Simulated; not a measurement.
**Geometry relaxation of TaMnCO (part 1 of 4)**

TaMnCO (interface cell, 20 atoms in the cell), computed with DFT PBEsol, scalar-relativistic, plane waves, PAW, spin-polarised.

The structure derives from an entry of the Crystallography Open Database. It belongs to a series of runs on one base structure; here: coherent stack. Figures and captions count atoms from 1; the log counts them from 0 in places.

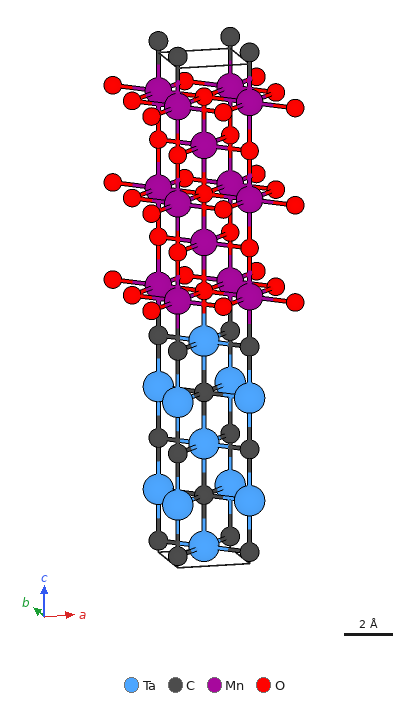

The starting structure (ball-and-stick view of the reduced cell, seen slightly off an axis; bonded neighbours outside the cell are drawn too). An atom can appear more than once, as a periodic image.

**Input**
```yaml
crystal:
  lattice:
    - [3.1393032033, 0.0, 0.0]
    - [0.0, 3.1393032033, 0.0]
    - [15.6959629034, 15.6959629034, 21.6025627726]
  atoms:
    - { symbol: Ta, position: [0.3842770679, 0.3842770679, 0.023145402] }
    - { symbol: C, position: [0.8842770679, 0.8842770679, 0.023145402] }
    - { symbol: Ta, position: [0.3705083117, 0.3705083117, 0.1259027742] }
    - { symbol: C, position: [0.8705083117, 0.8705083117, 0.1259027742] }
    - { symbol: Ta, position: [0.3567395555, 0.3567395555, 0.2286601464] }
    - { symbol: C, position: [0.8567395555, 0.8567395555, 0.2286601464] }
    - { symbol: Ta, position: [0.3429707993, 0.3429707993, 0.3314175186] }
    - { symbol: C, position: [0.8429707993, 0.8429707993, 0.3314175186] }
    - { symbol: Ta, position: [0.3292020431, 0.3292020431, 0.4341748908] }
    - { symbol: C, position: [0.8292020431, 0.8292020431, 0.4341748908] }
    - { symbol: Mn, position: [0.3292020431, 0.3292020431, 0.5341748908], spin: 4.16 }
    - { symbol: O, position: [0.8292020431, 0.8292020431, 0.5341748908], spin: 0.23 }
    - { symbol: Mn, position: [0.3429707993, 0.3429707993, 0.6314175186], spin: 4.16 }
    - { symbol: O, position: [0.8429707993, 0.8429707993, 0.6314175186], spin: 0.23 }
    - { symbol: Mn, position: [0.3567395555, 0.3567395555, 0.7286601464], spin: 4.16 }
    - { symbol: O, position: [0.8567395555, 0.8567395555, 0.7286601464], spin: 0.23 }
    - { symbol: Mn, position: [0.3705083117, 0.3705083117, 0.8259027742], spin: 4.16 }
    - { symbol: O, position: [0.8705083117, 0.8705083117, 0.8259027742], spin: 0.23 }
    - { symbol: Mn, position: [0.3842770679, 0.3842770679, 0.923145402], spin: 4.16 }
    - { symbol: O, position: [0.8842770679, 0.8842770679, 0.923145402], spin: 0.23 }
basis:
  ecutwfc: 420
kpoints:
  mp_grid: { grid: [11, 11, 2] }
hamiltonian:
  xc: pbesol
scf:
  occupations: { method: gaussian, width: 0.1 }
output:
  forces: true
  stress: true
  eigenvalues: true
  populations: true
  write_density: true
  write_potential: true
  elf: true
  volumetric_format: npy
magnetization:
  spin_polarized: true
relax:
  adjacent_minimum: "off"
  f_tol: 0.02
  max_steps: 70
  cell: { fix: [a, b, gamma], stress_tol: 0.15 }
```

Command:
```bash
dft run input.yaml --threads 4 --pin off --max-ram 10240MiB --backend cpu --events-out ev --progress --plain --runs-dir out
```

**Log**
```
Engine: dft, x86_64-unknown-linux-gnu
Pseudopotentials: kind: paw
Pseudopotential: Ta, paw, valence charge 13, recommended cutoff 420 eV (normal), Ta.paw
Pseudopotential: C, paw, valence charge 4, recommended cutoff 420 eV (normal), C.paw
Pseudopotential: Mn, paw, valence charge 15, recommended cutoff 420 eV (normal), Mn.paw
Pseudopotential: O, paw, valence charge 6, recommended cutoff 420 eV (normal), O.paw
Functional definition: PBEsol
  exchange = pbesol_x
  correlation = pbesol_c
Crystal: 20 atoms, lattice volume = 212.898 Å³
Basis set: ecut = 420 eV, 4185 PW (Γ), exchange–correlation on 48×48×432 points (8 copies of the dense FFT grid, shifted against one another)
Bands: 128, of which v1, the nominal top of the filled ones, is band 95 counted from 1 (94 counted from 0)
Symmetry: 4 space group operations
Space group: C2/m (ITA 12), of the structure as read, at distance tolerance 6.0e-5 Å
Magnetic group: BNS 12.58 (UNI 65), of the structure as read, at distance tolerance 6.0e-5 Å
k-points: 72 of 242
Non-local potential: Ta, projectors of the file, l = 0: 3, l = 1: 2, l = 2: 2, l = 3: 1
Non-local potential: C, projectors of the file, l = 0: 2, l = 1: 2, l = 2: 1
Non-local potential: Mn, projectors of the file, l = 0: 3, l = 1: 2, l = 2: 3, l = 3: 1
Non-local potential: O, projectors of the file, l = 0: 2, l = 1: 2, l = 2: 1
PAW form: soft (Blöchl's): semilocal exchange-correlation on the pseudo side does not see the compensation charge
PAW frozen core: Ta, regenerated for the run's functional, and the local potential with it (the file was generated under x = pbe(κ = 0.804, μ = 0.2195149727645171), c = pbe(β = 0.06672455060314922))
PAW frozen core: C, regenerated for the run's functional, and the local potential with it (the file was generated under x = pbe(κ = 0.804, μ = 0.2195149727645171), c = pbe(β = 0.06672455060314922))
PAW frozen core: Mn, regenerated for the run's functional, and the local potential with it (the file was generated under x = pbe(κ = 0.804, μ = 0.2195149727645171), c = pbe(β = 0.06672455060314922))
PAW frozen core: O, regenerated for the run's functional, and the local potential with it (the file was generated under x = pbe(κ = 0.804, μ = 0.2195149727645171), c = pbe(β = 0.06672455060314922))
PAW one-centre angular grid: Ta, 590 points (default); XC on 64 Gauss nodes
PAW one-centre angular grid: C, 110 points (default); XC on 64 Gauss nodes
PAW one-centre angular grid: Mn, 590 points (default); XC on 64 Gauss nodes
PAW one-centre angular grid: O, 110 points (default); XC on 64 Gauss nodes
Initial density: superposition of atomic densities (chi_scale 0.1, normalization cell, long waves of neutral atoms (reshape's long-wave potential 24.74 eV rms, cloud 2.36 Å wide))
Starting moments: Σ|m| = 21.95 μB on 10 of 20 sites
Initial wavefunctions: pseudopotential atomic-orbital guess
Functional: x = pbesol(κ = 0.804, μ = 0.12345679012345678), c = pbesol(β = 0.046)
SCF iter   1: F=—  HF=-72436.615875 eV  |F-HF|=—  |Δ(HF+E_count)|=         —  Δρ=9.34e-2 (↑9.34e-2 ↓7.47e-2)  dr2=3.84e2  dr2_m=6.81e-1  M=20.062 μB ∫|m|=20.389 μB  β_m=0.30  ethr=3.10e-3  ⟨swp⟩=5.7  Hψ=62302  notcnv=0  defer=124
Mixer restart at iter 1: flushing history
preconditioner: auto → Kerker (q_TF=auto, 2.677 Å⁻¹)  [metal: Δε(μ)=0.003 eV  Ē_g=8.999 eV  σ=0.100 eV  W_gap=0.02  n_scr=70 (ndim 8)  ℏωp=26.7 eV  f_vac=0.000  D(μ)=8.90/eV (n_scr^D=70)]
spin=Collinear: Kerker preconditioning applied to the charge; magnetization (m = ρ↑ − ρ↓) channel mixes plain (no charge-response kernel on spin).
SCF iter   2: F=—  HF=-72421.889629 eV  |F-HF|=—  |Δ(HF+E_count)|=    1.47e1  Δρ=4.92e-2 (↑4.92e-2 ↓3.94e-2)  dr2=2.13e2  dr2_m=2.55e-1  M=20.408 μB ∫|m|=20.751 μB  β_m=0.48  ethr=3.10e-3  ⟨swp⟩=2.9  Hψ=32897  notcnv=0  defer=2390
SCF iter   3: F=—  HF=-72416.212993 eV  |F-HF|=—  |Δ(HF+E_count)|=    5.68e0  Δρ=2.40e-2 (↑2.40e-2 ↓1.67e-2)  dr2=1.57e1  dr2_m=8.31e-2  M=21.354 μB ∫|m|=21.629 μB  β_m=0.67  ethr=3.10e-3  ⟨swp⟩=3.4  Hψ=33803  notcnv=0  defer=2392
SCF iter   4: F=—  HF=-72419.130864 eV  |F-HF|=—  |Δ(HF+E_count)|=    2.92e0  Δρ=9.51e-3 (↑9.51e-3 ↓5.97e-3)  dr2=3.10e-1  dr2_m=4.40e-2  M=22.053 μB ∫|m|=22.220 μB  β_m=0.71  ethr=3.10e-3  ⟨swp⟩=2.3  Hψ=31736  notcnv=0  defer=2362
SCF iter   5: F=—  HF=-72419.154160 eV  |F-HF|=—  |Δ(HF+E_count)|=   2.33e-2  Δρ=6.01e-3 (↑6.01e-3 ↓3.36e-3)  dr2=1.69e-1  dr2_m=2.05e-2  M=22.298 μB ∫|m|=22.449 μB  β_m=0.75  ethr=1.63e-4  ⟨swp⟩=2.3  Hψ=33166  notcnv=0  defer=2363
SCF iter   6: F=—  HF=-72419.164179 eV  |F-HF|=—  |Δ(HF+E_count)|=         —  Δρ=4.47e-3 (↑4.47e-3 ↓2.28e-3)  dr2=5.07e-2  dr2_m=1.68e-2  M=22.612 μB ∫|m|=22.754 μB  β_m=0.75  ethr=8.91e-5  ⟨swp⟩=2.1  Hψ=32619  notcnv=0  defer=2353
SCF iter   7: F=—  HF=-72419.156852 eV  |F-HF|=—  |Δ(HF+E_count)|=   7.33e-3  Δρ=2.53e-3 (↑2.53e-3 ↓6.34e-4)  dr2=6.93e-2  dr2_m=3.03e-3  M=22.548 μB ∫|m|=22.693 μB  β_m=0.65  ethr=2.67e-5  ⟨swp⟩=2.1  Hψ=27771  notcnv=0  defer=2353
SCF iter   8: F=—  HF=-72419.156104 eV  |F-HF|=—  |Δ(HF+E_count)|=   7.48e-4  Δρ=1.08e-3 (↑1.08e-3 ↓3.63e-4)  dr2=3.51e-2  dr2_m=6.64e-4  M=22.559 μB ∫|m|=22.704 μB  β_m=0.80  ethr=2.67e-5  ⟨swp⟩=1.5  Hψ=20181  notcnv=0  defer=2360
SCF iter   9: F=—  HF=-72419.155687 eV  |F-HF|=—  |Δ(HF+E_count)|=   4.17e-4  Δρ=7.66e-4 (↑7.66e-4 ↓2.29e-4)  dr2=1.16e-2  dr2_m=3.14e-4  M=22.565 μB ∫|m|=22.707 μB  β_m=0.71  ethr=1.85e-5  ⟨swp⟩=1.0  Hψ=18560  notcnv=0  defer=2358
SCF iter  10: F=—  HF=-72419.155549 eV  |F-HF|=—  |Δ(HF+E_count)|=   1.38e-4  Δρ=2.64e-4 (↑2.64e-4 ↓1.13e-4)  dr2=1.12e-3  dr2_m=4.33e-5  M=22.573 μB ∫|m|=22.715 μB  β_m=0.66  ethr=6.11e-6  ⟨swp⟩=1.1  Hψ=18588  notcnv=0  defer=2357
SCF iter  11: F=—  HF=-72419.155582 eV  |F-HF|=—  |Δ(HF+E_count)|=   3.25e-5  Δρ=6.85e-5 (↑5.97e-5 ↓6.85e-5)  dr2=1.21e-4  dr2_m=2.55e-6  M=22.574 μB ∫|m|=22.715 μB  β_m=0.76  ethr=5.89e-7  ⟨swp⟩=1.1  Hψ=18762  notcnv=0  defer=2344
SCF iter  12: F=—  HF=-72419.155595 eV  |F-HF|=—  |Δ(HF+E_count)|=   1.33e-5  Δρ=6.97e-5 (↑6.97e-5 ↓3.19e-5)  dr2=5.58e-5  dr2_m=3.62e-6  M=22.572 μB ∫|m|=22.713 μB  β_m=0.87  ethr=6.37e-8  ⟨swp⟩=1.8  Hψ=21080  notcnv=0  defer=2335
SCF iter  13: F=—  HF=-72419.155606 eV  |F-HF|=—  |Δ(HF+E_count)|=   1.15e-5  Δρ=1.79e-5 (↑1.79e-5 ↓1.21e-5)  dr2=1.78e-6  dr2_m=1.63e-7  M=22.572 μB ∫|m|=22.713 μB  β_m=0.92  ethr=2.94e-8  ⟨swp⟩=1.6  Hψ=18661  notcnv=0  defer=2329
SCF iter  14: F=—  HF=-72419.155607 eV  |F-HF|=—  |Δ(HF+E_count)|=   3.95e-7  Δρ=1.05e-5 (↑1.05e-5 ↓3.74e-6)  dr2=3.42e-7  dr2_m=7.21e-8  M=22.573 μB ∫|m|=22.714 μB  β_m=0.96  ethr=9.37e-10  ⟨swp⟩=2.0  Hψ=28960  notcnv=0  defer=2329
SCF iter  15: F=—  HF=-72419.155607 eV  |F-HF|=—  |Δ(HF+E_count)|=   9.09e-9  Δρ=6.88e-6 (↑6.88e-6 ↓2.07e-6)  dr2=4.31e-7  dr2_m=1.83e-8  M=22.572 μB ∫|m|=22.713 μB  β_m=0.80  ethr=1.80e-10  ⟨swp⟩=2.0  Hψ=30754  notcnv=0  defer=2329
SCF iter  16: F=—  HF=-72419.155607 eV  |F-HF|=—  |Δ(HF+E_count)|=   1.36e-8  Δρ=3.74e-6 (↑3.74e-6 ↓8.10e-7)  dr2=8.99e-8  dr2_m=6.08e-9  M=22.572 μB ∫|m|=22.713 μB  β_m=0.73  ethr=1.80e-10  ⟨swp⟩=1.4  Hψ=18655  notcnv=0  defer=2329
SCF iter  17: F=-72419.155607 eV  HF=-72419.155607 eV  |F-HF|=7.90e-9  |Δ(HF+E_count)|=   4.37e-9  Δρ=1.10e-6 (↑1.10e-6 ↓4.93e-7)  dr2=8.36e-9  dr2_m=2.70e-10  M=22.573 μB ∫|m|=22.713 μB  ethr=4.73e-11  ⟨swp⟩=13.5  Hψ=126739  notcnv=0
SCF 1 converged in 17 iterations: F = -72419.155607 eV  dr2 = 8.36e-9
  greatest PAW one-centre occupation: 1.004 electrons in one spin orbital (limit 2), on the Mn atom at site 16 (counted from 0), in its partial waves of l = 1
relax step   1: F+E_penalty+E_count = -72419.15560680 eV  Δ(F+E_penalty+E_count) = +0.000e0 eV  max|allowed force component| = 9.370e-1 eV/Å  Δτ_max = 0.0000 Å  P = -1.201 GPa  Ω = 212.898 Å³  fix = [a, b, gamma]  reactions: a -1.437, b -1.437 GPa; gamma +0.009 GPa/rad  (17 SCF iters, dr2 threshold 1.00e-7 eV, accepted)
Crystal: 20 atoms, lattice volume = 212.606 Å³
Initial density: handed on by an earlier stage of this run
Starting moments: Σ|m| = 21.95 μB on 10 of 20 sites; this step starts from the density that it was given
Initial wavefunctions: those handed on with the density
iter 1 solved again at ethr=1.12e-3 eV; its pass at ethr=3.10e-3 eV (dr2=2.13e0 eV) is discarded
SCF iter   1: F=—  HF=-72419.303631 eV  |F-HF|=—  |Δ(HF+E_count)|=         —  Δρ=5.99e-3 (↑5.99e-3 ↓3.01e-3)  dr2=2.12e0  dr2_m=1.19e-2  M=22.353 μB ∫|m|=22.520 μB  β_m=0.30  ethr=1.12e-3  ⟨swp⟩=1.8  Hψ=63299  notcnv=0
preconditioner: auto → Kerker (q_TF=auto, 2.678 Å⁻¹)  [metal: Δε(μ)=0.001 eV  Ē_g=9.260 eV  σ=0.100 eV  W_gap=0.00  n_scr=70 (ndim 8)  ℏωp=26.7 eV  f_vac=0.000  D(μ)=9.27/eV (n_scr^D=70)]
spin=Collinear: Kerker preconditioning applied to the charge; magnetization (m = ρ↑ − ρ↓) channel mixes plain (no charge-response kernel on spin).
SCF iter   2: F=—  HF=-72419.294085 eV  |F-HF|=—  |Δ(HF+E_count)|=   9.55e-3  Δρ=2.49e-3 (↑2.49e-3 ↓2.17e-3)  dr2=1.19e0  dr2_m=1.63e-3  M=22.442 μB ∫|m|=22.603 μB  β_m=0.43  ethr=1.11e-3  ⟨swp⟩=1.8  Hψ=21027  notcnv=0
SCF iter   3: F=—  HF=-72419.270385 eV  |F-HF|=—  |Δ(HF+E_count)|=   2.37e-2  Δρ=9.34e-4 (↑9.34e-4 ↓8.85e-4)  dr2=3.70e-1  dr2_m=1.65e-4  M=22.504 μB ∫|m|=22.662 μB  β_m=0.47  ethr=6.28e-4  ⟨swp⟩=1.1  Hψ=18591  notcnv=0
SCF iter   4: F=—  HF=-72419.258900 eV  |F-HF|=—  |Δ(HF+E_count)|=   1.15e-2  Δρ=1.24e-3 (↑1.24e-3 ↓8.89e-4)  dr2=1.41e-2  dr2_m=6.01e-4  M=22.556 μB ∫|m|=22.708 μB  β_m=0.73  ethr=1.95e-4  ⟨swp⟩=1.5  Hψ=21534  notcnv=0  defer=32
SCF iter   5: F=—  HF=-72419.263382 eV  |F-HF|=—  |Δ(HF+E_count)|=   4.48e-3  Δρ=7.20e-4 (↑7.20e-4 ↓3.28e-4)  dr2=1.47e-3  dr2_m=2.70e-4  M=22.550 μB ∫|m|=22.698 μB  β_m=0.67  ethr=7.43e-6  ⟨swp⟩=2.0  Hψ=23395  notcnv=0  defer=59
SCF iter   6: F=—  HF=-72419.263236 eV  |F-HF|=—  |Δ(HF+E_count)|=   1.46e-4  Δρ=4.34e-4 (↑4.34e-4 ↓1.22e-4)  dr2=1.23e-3  dr2_m=1.01e-4  M=22.543 μB ∫|m|=22.692 μB  β_m=0.61  ethr=7.72e-7  ⟨swp⟩=2.0  Hψ=32122  notcnv=0  defer=58
SCF iter   7: F=—  HF=-72419.263191 eV  |F-HF|=—  |Δ(HF+E_count)|=   4.50e-5  Δρ=1.83e-4 (↑1.83e-4 ↓6.08e-5)  dr2=6.08e-4  dr2_m=1.28e-5  M=22.545 μB ∫|m|=22.693 μB  β_m=0.78  ethr=6.48e-7  ⟨swp⟩=1.8  Hψ=19893  notcnv=0  defer=58
SCF iter   8: F=—  HF=-72419.263194 eV  |F-HF|=—  |Δ(HF+E_count)|=   2.55e-6  Δρ=2.70e-5 (↑2.70e-5 ↓2.21e-5)  dr2=8.43e-6  dr2_m=1.55e-7  M=22.549 μB ∫|m|=22.697 μB  β_m=0.89  ethr=3.20e-7  ⟨swp⟩=1.0  Hψ=18432  notcnv=0  defer=58
SCF iter   9: F=—  HF=-72419.263194 eV  |F-HF|=—  |Δ(HF+E_count)|=   2.33e-7  Δρ=2.04e-5 (↑2.04e-5 ↓6.03e-6)  dr2=1.25e-6  dr2_m=1.68e-7  M=22.550 μB ∫|m|=22.698 μB  β_m=0.88  ethr=4.43e-9  ⟨swp⟩=2.1  Hψ=25369  notcnv=0  defer=57
SCF iter  10: F=—  HF=-72419.263194 eV  |F-HF|=—  |Δ(HF+E_count)|=   1.67e-7  Δρ=2.86e-5 (↑2.86e-5 ↓4.00e-6)  dr2=4.90e-6  dr2_m=4.15e-7  M=22.549 μB ∫|m|=22.697 μB  β_m=0.64  ethr=6.60e-10  ⟨swp⟩=2.0  Hψ=31752  notcnv=0  defer=58  recentre
SCF iter  11: F=—  HF=-72419.263194 eV  |F-HF|=—  |Δ(HF+E_count)|=   2.13e-7  Δρ=7.70e-6 (↑7.70e-6 ↓2.59e-6)  dr2=1.99e-7  dr2_m=1.98e-8  M=22.550 μB ∫|m|=22.698 μB  β_m=0.64  ethr=6.60e-10  ⟨swp⟩=2.0  Hψ=31068  notcnv=0  defer=57
SCF iter  12: F=-72419.263194 eV  HF=-72419.263194 eV  |F-HF|=9.25e-8  |Δ(HF+E_count)|=   1.46e-8  Δρ=1.69e-6 (↑1.69e-6 ↓1.28e-6)  dr2=9.83e-8  dr2_m=8.98e-10  M=22.550 μB ∫|m|=22.698 μB  ethr=1.05e-10  ⟨swp⟩=10.5  Hψ=121572  notcnv=0
SCF 2 converged in 12 iterations: F = -72419.263194 eV  dr2 = 9.83e-8
[... from here on the iterations of each SCF are left out, up to the last one ...]
relax step   2: F+E_penalty+E_count = -72419.26319375 eV  Δ(F+E_penalty+E_count) = -1.076e-1 eV  max|allowed force component| = 5.113e-1 eV/Å  Δτ_max = 0.0418 Å  P = -0.813 GPa  Ω = 212.606 Å³  energy of the carried Pulay correction = +8.728e-4 eV  fix = [a, b, gamma]  reactions: a -1.423, b -1.423 GPa; gamma +0.017 GPa/rad  (12 SCF iters, dr2 threshold 2.00e-6 eV, accepted)
[... from here on the SCF iterations and repeated set-up lines of each step are left out, up to the last step ...]
SCF 3 converged in 11 iterations: F = -72419.305795 eV  dr2 = 7.57e-7
relax step   3: F+E_penalty+E_count = -72419.30579533 eV  Δ(F+E_penalty+E_count) = -4.260e-2 eV  max|allowed force component| = 1.384e-1 eV/Å  Δτ_max = 0.0323 Å  P = -1.228 GPa  Ω = 212.798 Å³  energy of the carried Pulay correction = +2.998e-4 eV  fix = [a, b, gamma]  reactions: a -1.762, b -1.762 GPa; gamma +0.014 GPa/rad  (11 SCF iters, dr2 threshold 2.00e-6 eV, accepted)
SCF 4 converged in 14 iterations: F = -72419.309935 eV  dr2 = 1.30e-7
relax step   4: F+E_penalty+E_count = -72419.30993500 eV  Δ(F+E_penalty+E_count) = -4.140e-3 eV  max|allowed force component| = 6.796e-2 eV/Å  Δτ_max = 0.0130 Å  P = -1.170 GPa  Ω = 212.719 Å³  energy of the carried Pulay correction = +5.336e-4 eV  fix = [a, b, gamma]  reactions: a -1.719, b -1.719 GPa; gamma +0.014 GPa/rad  (14 SCF iters, dr2 threshold 1.20e-6 eV, accepted)
SCF 5 converged in 12 iterations: F = -72419.312594 eV  dr2 = 6.26e-8
relax step   5: F+E_penalty+E_count = -72419.31259419 eV  Δ(F+E_penalty+E_count) = -2.659e-3 eV  max|allowed force component| = 2.357e-2 eV/Å  Δτ_max = 0.0207 Å  P = -1.041 GPa  Ω = 212.477 Å³  energy of the carried Pulay correction = +1.259e-3 eV  fix = [a, b, gamma]  reactions: a -1.566, b -1.566 GPa; gamma +0.014 GPa/rad  (12 SCF iters, dr2 threshold 2.89e-7 eV, accepted)
SCF 6 converged in 14 iterations: F = -72419.312552 eV  dr2 = 3.36e-9
relax step   6: F+E_penalty+E_count = -72419.31255176 eV  Δ(F+E_penalty+E_count) = +4.243e-5 eV  max|allowed force component| = 7.924e-3 eV/Å  Δτ_max = 0.0065 Å  P = -1.086 GPa  Ω = 212.571 Å³  energy of the carried Pulay correction = +9.782e-4 eV  fix = [a, b, gamma]  reactions: a -1.618, b -1.618 GPa; gamma +0.013 GPa/rad  (14 SCF iters, dr2 threshold 3.47e-8 eV, accepted)
Initial wavefunctions: pseudopotential atomic-orbital guess (no wavefunctions were taken with the density)
iter 1 solved again at ethr=6.04e-8 eV; its pass at ethr=3.10e-3 eV (dr2=1.15e-4 eV) is discarded
```

Time and hardware: the PBEsol cell relaxation behind this (20 atoms in its input) needed 9.6 min of wall time on 4 threads of Intel Xeon Platinum 8488C (Sapphire Rapids), with a peak memory of 2.9 GiB. The host was shared, so the time is rough. The program was a development build.
